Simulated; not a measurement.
# Ge on the Ga site in GaN: how the atoms around it move

Ge on the Ga site in GaN, a crystal with space group P6₃mc: charge state +1, in a supercell of 72 atoms. The atoms were relaxed with r²SCAN.

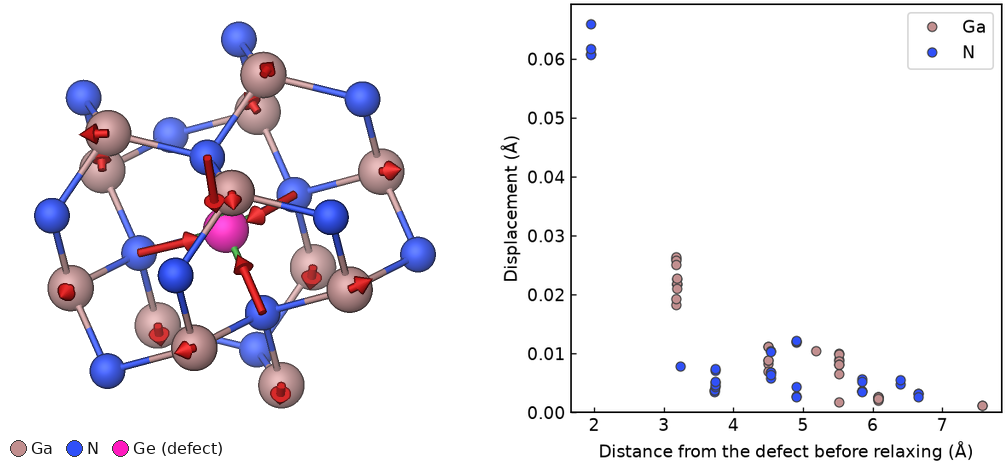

Left: the surroundings of the defect before relaxing, with arrows 23 times as long as the displacements. Right: how far each other atom moves.

The nearest neighbours of the Ge atom are four N. Their distance from it shrinks from 1.95 to 1.89 Å on average. The largest displacement of another atom is 0.07 Å; beyond 4.8 Å, half the shortest distance between a defect and its periodic image, no atom moves by more than 0.02 Å.

The run (relaxation of atoms, r2SCAN, Ga35GeN36, 72 atoms, charge +1, k-mesh 1×1×1, cutoff 500 eV) took 2.3 min on 4 threads of Arm Neoverse V2, shared host.
